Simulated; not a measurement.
# Au: thermal expansion from first principles

Gold (Au), cubic, space group Fm3̄m (No. 225), with a = 4.103 Å. Computed with PBE+D3(BJ) phonons from the program in the quasi-harmonic approximation.

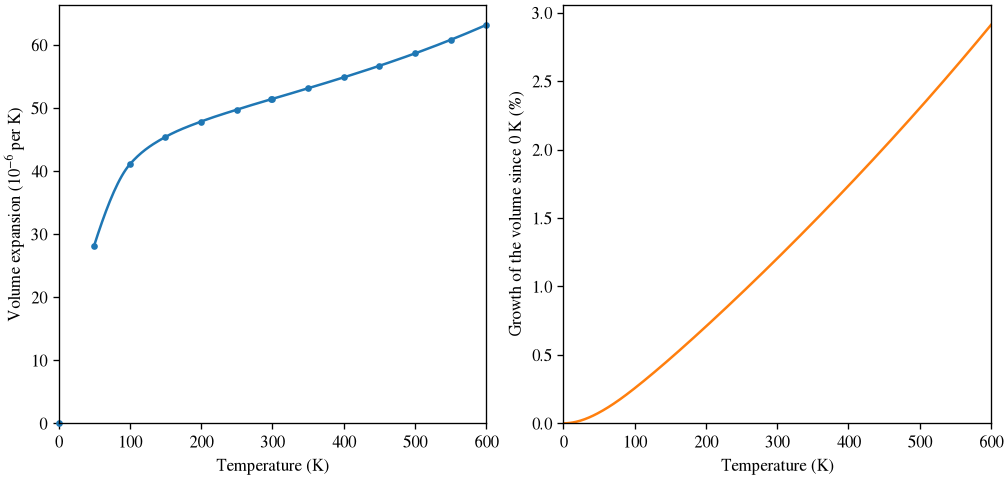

At 300 K the volume grows by 51.4 × 10⁻⁶ per kelvin, which is 17.1 × 10⁻⁶ for a length. From 0 to 600 K the volume grows by 2.91 % in all. The quasi-harmonic approximation behind this lets the phonons depend on the volume and on nothing else, which fails near melting.

The run (DFPT phonons and thermal expansion, PBE+D3(BJ), Au, 1 atom, k-mesh 20×20×20, cutoff 487.2 eV, q-mesh 4×4×4) took 19 min on 8 threads of Arm Neoverse V1, shared host.
